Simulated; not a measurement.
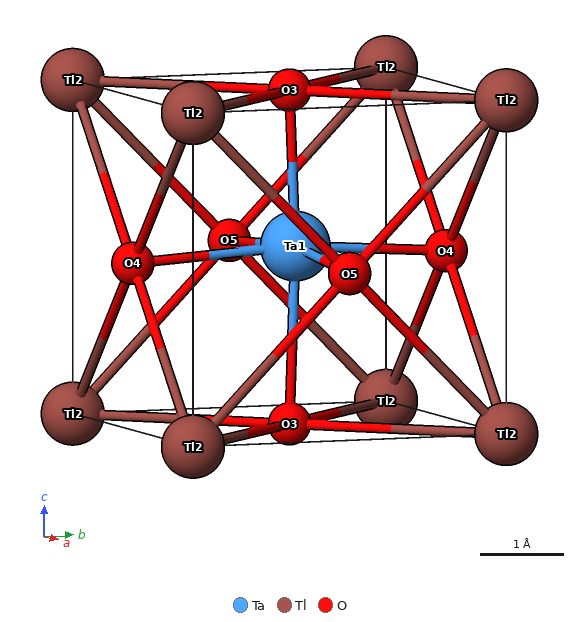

**Figure 1.** The structure (ball-and-stick view of the cell of the calculation, seen slightly off an axis; atoms are numbered from 1 in the order of the input). An atom can appear more than once, as a periodic image.

TaTlO$_{3}$: single-point calculation

The run: single-point calculation of TaTlO$_{3}$ (P1, 5 atoms in the cell). Method and program: DFT r2SCAN, scalar-relativistic, plane waves, PAW, no spin polarisation.

The structure derives from a Materials Project entry. Figures and captions count atoms from 1; the log counts them from 0 in places.

Log:
```
Engine: dft, aarch64-unknown-linux-gnu
Pseudopotentials: kind: paw
Pseudopotential: Ta, paw, valence charge 13, recommended cutoff 500 eV (meta_gga), Ta.paw
Pseudopotential: Tl, paw, valence charge 13, recommended cutoff 500 eV (meta_gga), Tl.paw
Pseudopotential: O, paw, valence charge 6, recommended cutoff 500 eV (meta_gga), O.paw
Functional definition: r2SCAN
  parameter k0 = 0.174
  parameter k1 = 0.065
  parameter a1 = 4.9479
  exchange = r2scan_x(k0 = k0, k1 = k1, a1 = a1)
  correlation = r2scan_c
Crystal: 5 atoms, lattice volume = 68.060 Å³
Basis set: ecut = 500 eV, 1743 PW (Γ), exchange–correlation on 120×120×120 points (64 copies of the dense FFT grid, shifted against one another)
Bands: 27, of which v1, the nominal top of the filled ones, is band 22 counted from 1 (21 counted from 0)
Symmetry: 1 space group operations
Space group: P1 (ITA 1), of the structure as read, at distance tolerance 4.1e-5 Å
k-points: 112 of 216 (time reversal used)
Non-local potential: Ta, projectors of the file, l = 0: 3, l = 1: 2, l = 2: 2, l = 3: 1
Non-local potential: Tl, projectors of the file, l = 0: 2, l = 1: 2, l = 2: 2, l = 3: 1
Non-local potential: O, projectors of the file, l = 0: 2, l = 1: 2, l = 2: 1
PAW form: soft (Blöchl's): semilocal exchange-correlation on the pseudo side does not see the compensation charge
PAW frozen core: Ta, regenerated for the run's functional (the file was generated under x = pbe(κ = 0.804, μ = 0.2195149727645171), c = pbe(β = 0.06672455060314922))
PAW frozen core: Tl, regenerated for the run's functional (the file was generated under x = pbe(κ = 0.804, μ = 0.2195149727645171), c = pbe(β = 0.06672455060314922))
PAW frozen core: O, regenerated for the run's functional (the file was generated under x = pbe(κ = 0.804, μ = 0.2195149727645171), c = pbe(β = 0.06672455060314922))
PAW one-centre angular grid: Ta, 590 points (default); XC on 160 Gauss nodes
PAW one-centre angular grid: Tl, 590 points (default); XC on 160 Gauss nodes
PAW one-centre angular grid: O, 302 points (default); XC on 160 Gauss nodes
Initial density: superposition of atomic densities (neutral atoms: chi_scale 0, normalization atom), corrected by the library's trained network
Initial wavefunctions: pseudopotential atomic-orbital guess
Functional: x = r2scan, c = r2scan; τ floored in thin density (d = 2e-4 eV/Å³)
SCF iter   1: F=—  HF=-23112.719025 eV  |F-HF|=—  |Δ(HF+E_count)|=         —  Δρ=1.30e-2  dr2=1.64e-1  dr2_τ=2.22e-1  ethr=1.77e-3  ⟨swp⟩=6.0  Hψ=13814  notcnv=0
preconditioner: auto → Resta (q_TF=auto, 2.537 Å⁻¹)  ε∞=5.6  [insulator: Δε(μ)=1.544 eV  Ē_g=12.617 eV  σ=0.050 eV  W_gap=1.00  n_scr=18 (ndim 8)  ℏωp=27.0 eV  f_vac=0.000  D(μ)=0.00/eV (n_scr^D=0)  ε∞_Penn≈5.6]
SCF iter   2: F=—  HF=-23112.742239 eV  |F-HF|=—  |Δ(HF+E_count)|=   2.32e-2  Δρ=5.89e-3  dr2=1.65e-2  dr2_τ=6.62e-3  ethr=3.73e-4  ⟨swp⟩=3.2  Hψ=6501  notcnv=0  defer=112
SCF iter   3: F=—  HF=-23112.740618 eV  |F-HF|=—  |Δ(HF+E_count)|=   1.62e-3  Δρ=2.24e-3  dr2=3.98e-3  dr2_τ=3.34e-4  ethr=3.74e-5  ⟨swp⟩=2.0  Hψ=4901  notcnv=0
automatic band count: iteration 3 solves 26 bands in place of 27: the levels show a gap, and the empty bands left out lie too high to hold charge; the band table lists the bands solved (type scf.n_extra_bands for more)
SCF iter   4: F=—  HF=-23112.740137 eV  |F-HF|=—  |Δ(HF+E_count)|=   4.80e-4  Δρ=6.06e-4  dr2=2.20e-4  dr2_τ=3.05e-5  ethr=9.06e-6  ⟨swp⟩=3.0  Hψ=5320  notcnv=0
SCF iter   5: F=—  HF=-23112.740137 eV  |F-HF|=—  |Δ(HF+E_count)|=   5.08e-7  Δρ=1.91e-4  dr2=2.46e-5  dr2_τ=2.26e-6  ethr=5.00e-7  ⟨swp⟩=2.2  Hψ=4492  notcnv=0
SCF iter   6: F=—  HF=-23112.740134 eV  |F-HF|=—  |Δ(HF+E_count)|=   2.64e-6  Δρ=5.22e-5  dr2=2.18e-6  dr2_τ=1.44e-7  ethr=5.59e-8  ⟨swp⟩=2.0  Hψ=4926  notcnv=0
SCF iter   7: F=—  HF=-23112.740134 eV  |F-HF|=—  |Δ(HF+E_count)|=   2.28e-7  Δρ=2.08e-5  dr2=2.51e-7  dr2_τ=2.80e-8  ethr=4.96e-9  ⟨swp⟩=2.0  Hψ=4813  notcnv=0
SCF iter   8: F=-23112.740134 eV  HF=-23112.740134 eV  |F-HF|=7.56e-9  |Δ(HF+E_count)|=   4.30e-8  Δρ=5.33e-6  dr2=1.46e-8  dr2_τ=2.94e-9  ethr=2.27e-10  ⟨swp⟩=5.2  Hψ=11217  notcnv=0
SCF 1 converged in 8 iterations: F = -23112.740134 eV  dr2 = 1.46e-8
  greatest PAW one-centre occupation: 0.998 electrons in one spin orbital (limit 2), on the Ta atom at site 0 (counted from 0), in its partial waves of l = 0
```

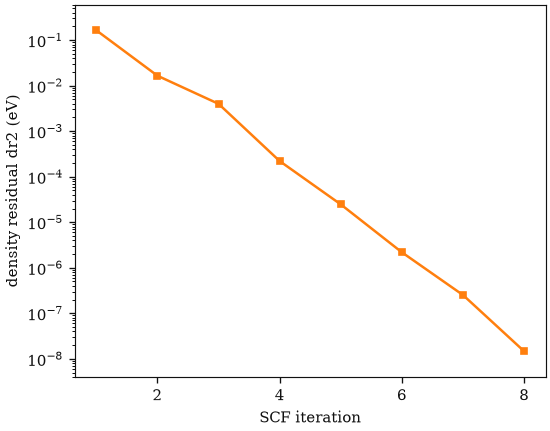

**Figure 2.** Convergence of the self-consistent field: density residual dr2 against the SCF iteration. The residual falls at every step.

```
SCF converged after 8 iterations
Free energy (F): -23112.740134 eV
Harris-Foulkes:  -23112.740134 eV  (|F-HF|=7.56e-9)
Internal energy: -23112.740134 eV  (E = F + TS)
E sigma→0 (E₀):  -23112.740134 eV
Fermi energy:    11.399348 eV
--- Per-component energies (eV) ---
  E_band       = -182.179490
  E_kinetic    = 1222.083092
  E_local      = -2452.959865  (includes V_loc(G=0)·N_el)
  E_nonlocal   = 473.913634
  E_hartree    = 865.831590
  E_xc         = -644.519254
  E_vxc        = -696.246405  (∫ρ·V_xc dr)
  E_paw        = -19090.008026  (= ΣΔE_a)
  E_vpaw       = -503.825419  (= ΣTr[D̂ρ^β])
  E_aug_tail   = 0.003045  (compensation charges beyond the density's cutoff)
  E_vtau       = 43.188402  (kinetic-family band-sum trace: ∫τ·v_τ [+ j·A + Jᵃ·Aᵃ] dr)
  E_ewald      = -3487.272008
  E_core_change = 0.187658  (= ΣΔE_core)
  E_smearing   = -0.000000  (= −TS)
  E_closure    = -0.000000  (closes the sum)
  Σ components = -23112.740134   (vs F -23112.740134, Δ=0.00e0)
--- Forces (eV/Å), atoms counted from 1 ---
  atom   1  Ta     0.02029715     0.06172739    -0.18174780
  atom   2  Tl     0.02926789     0.18616869     0.34020577
  atom   3  O      0.00508751     0.03987097    -0.36110748
  atom   4  O      0.00485506    -0.32521771     0.10221962
  atom   5  O     -0.05950687     0.03743511     0.10042981
  max |Σ_I F_I| component: 1.56e-5 eV/Å
--- Stress (GPa, compression-positive) ---
       -5.615570       0.030576       0.055501
        0.030578      -4.537645       0.350612
        0.055498       0.350613      -1.886530
  P = ⅓ Tr σ = -4.0132 GPa (-40.132 kbar)
--- Band table (eV; the first three rows and the last of 112) ---
  k-point 0: bands = ["-60.3434", "-26.1339", "-26.0874", "-26.0696", "-9.1891", "-8.4513", "-8.3504", "0.7388", "0.7467", "0.7825", "0.7929", "0.7955", "6.3273", "6.3338", "6.3564", "6.9279", "7.8771", "7.9234", "8.1323", "8.2126", "8.2390", "8.3247", "11.9993", "12.2678", "12.3528", "15.7898"]
  k-point 1: bands = ["-60.3434", "-26.1517", "-26.0868", "-26.0690", "-9.0669", "-8.3629", "-8.3342", "0.7092", "0.7620", "0.7662", "0.7739", "0.7867", "5.4991", "6.3227", "6.3434", "6.5432", "7.6413", "7.6504", "8.1645", "8.2916", "8.3763", "8.6870", "12.0054", "12.8222", "12.8616", "15.8006"]
  k-point 2: bands = ["-60.3432", "-26.1869", "-26.0855", "-26.0678", "-8.8859", "-8.3314", "-8.0587", "0.6499", "0.7050", "0.7093", "0.7921", "0.8292", "4.3983", "5.3564", "6.3193", "6.3306", "7.2920", "7.2955", "8.1489", "8.3869", "8.4772", "10.0033", "12.0005", "13.8698", "13.8886", "15.4478"]
  k-point 111: bands = ["-60.3425", "-26.1988", "-26.1517", "-26.1336", "-7.8098", "-7.6905", "-7.6398", "0.8245", "0.8366", "0.8408", "0.8815", "0.8896", "3.8528", "4.0959", "4.1611", "4.6132", "4.6294", "4.7041", "7.6774", "9.1059", "9.1445", "9.2326", "15.4363", "15.4792", "15.5118", "18.0341"]
--- Bader charges: 5 sites ---
  site symbol  charge [e]  shift [e]
     0     Ta      3.0019     0.0047
     1     Tl      0.7672     0.0000
     2      O     -1.2427     0.0018
     3      O     -1.2596     0.0014
     4      O     -1.2668     0.0014
  estimated error of the sums over rays = 4.9e-4 e
```

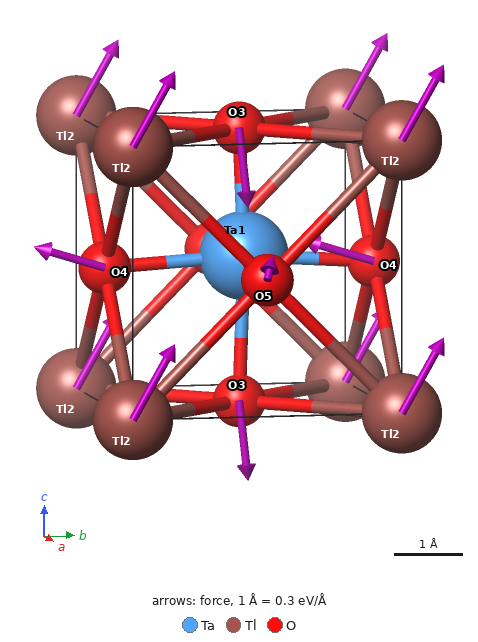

**Figure 3.** Forces on the atoms as pink arrows (ball-and-stick view of the cell of the calculation, seen slightly off an axis; atoms are numbered from 1 in the order of the input). The largest act on Tl2 (0.39 eV/Å); O3 (0.36 eV/Å); O4 (0.34 eV/Å); Ta1 (0.19 eV/Å), among others. The geometry is not a stationary point of this energy.

The run was set up as follows.

Input file:
```yaml
crystal:
  lattice:
    - [4.082848, 0.0, 0.0]
    - [0.0, 4.082848, 0.0]
    - [0.0, 0.0, 4.082848]
  atoms:
    - { symbol: Ta, position: [0.5027646393, 0.5175814843, 0.5321404224] }
    - { symbol: Tl, position: [0.0, 0.0, 0.0] }
    - { symbol: O, position: [0.5, 0.5, 0.0] }
    - { symbol: O, position: [0.5, 0.0, 0.5] }
    - { symbol: O, position: [0.0, 0.5, 0.5] }
basis:
  ecutwfc: 500
  fft_grid_basis: typed
kpoints:
  mp_grid: { grid: [6, 6, 6] }
hamiltonian:
  xc: r2scan
  pseudopotentials: { kind: paw }
scf:
  occupations: { method: gaussian, width: 0.05 }
output:
  forces: true
  stress: true
  eigenvalues: true
  bader: true
  write_density: true
  volumetric_format: npy
```

Launch command:
```bash
dft run input.yaml --threads 2 --pin off --max-ram 4096MiB --backend cpu --events-out ev --progress --plain --runs-dir out
```

Key numbers:

```json
{"quantity": "outcome", "value": "converged"}
{"quantity": "space group (tolerance 0.01 Å)", "value": "P1 (1)"}
{"quantity": "electrons treated", "value": "44"}
{"quantity": "free energy", "value": "−23112.7401 eV"}
{"quantity": "Fermi energy", "value": "11.399 eV"}
{"quantity": "gap on the k-point mesh", "value": "1.19 eV"}
{"quantity": "pressure", "value": "−4.01 GPa"}
{"quantity": "largest force (length of the vector)", "value": "0.389 eV/Å"}
{"quantity": "hardware", "value": "2 threads of Arm Neoverse N1, 98 GiB of memory available, shared host"}
{"quantity": "wall time", "value": "79 s (CPU time 2.6 min)"}
{"quantity": "peak memory", "value": "0.53 GiB"}
```

Remarks:

Spin–orbit coupling is left out, which matters for Ta and Tl.
